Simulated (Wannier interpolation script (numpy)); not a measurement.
# Spin Hall conductivity of PtAu by two programs

PtAu (space group P6̄m2, No. 187); a = 2.799 Å and c = 4.837 Å. The same cell went through two programs with PBE and spin–orbit coupling: the unnamed code with PAW potentials and a cutoff of 420 eV, Quantum ESPRESSO with norm-conserving potentials and 966 eV (self-consistent meshes 9 × 9 × 5 and 6 × 6 × 4); the first has Fermi–Dirac smearing of 0.05 eV, the second Methfessel–Paxton smearing of 0.14 eV. Both sets of Wannier functions (6 × 6 × 3 k-points) were summed by one script, so the plot compares the states and their Wannier functions, not the sum. The component σ^z_xy gives the flow along x of spin along z when the field points along y; the unit is (ħ/e) S/cm, and numbers given in ħ/2e are twice as large. Here x lies along a and z along c.

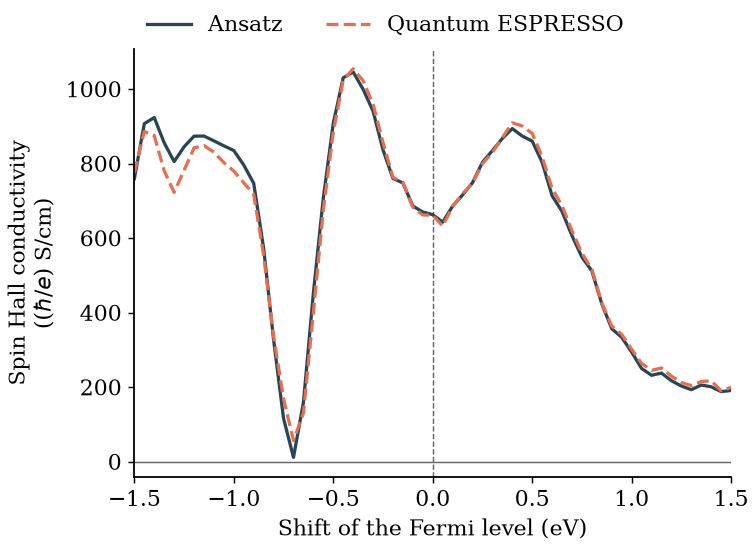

At the Fermi level the spin Hall conductivity σ^z_xy is 663 with the unnamed code and 661 (ħ/e) S/cm with Quantum ESPRESSO. Over the range shown the curves lie at most 83 (ħ/e) S/cm apart, at −1.30 eV, or 8 % of the largest value. Impurity scattering (skew scattering, side jump) isn't included. The run says nothing on whether this crystal structure is the stable one.

Unless a measurement is named, the values are calculated.

Wall times in the study that this comes from, which may hold more runs than are used here (PBE, spin-orbit, PtAu, 2 atoms), on shared hosts:

| program | run | k-mesh | cutoff | hardware | wall time |
| --- | --- | --- | --- | --- | --- |
| Wannier interpolation script | sums over meshes up to 84×84×42 | 6×6×3 | 420 eV | 2 threads of Arm Neoverse V2 | 97 s |
| Quantum ESPRESSO's pw.x | SCF | 6×6×4 | 966 eV | 2 MPI ranks of Arm Neoverse V2 | 37 s |
| Quantum ESPRESSO's pw.x | states at fixed density | 6×6×3 | 966 eV | 2 MPI ranks of Arm Neoverse V2 | 5.3 min |
| Wannier interpolation script | sums over meshes up to 84×84×42 | 6×6×3 | 966 eV | 2 threads of Arm Neoverse V2 | 72 s |

Each time is that of one step. Some steps read the files of earlier runs, which need not all be listed here.
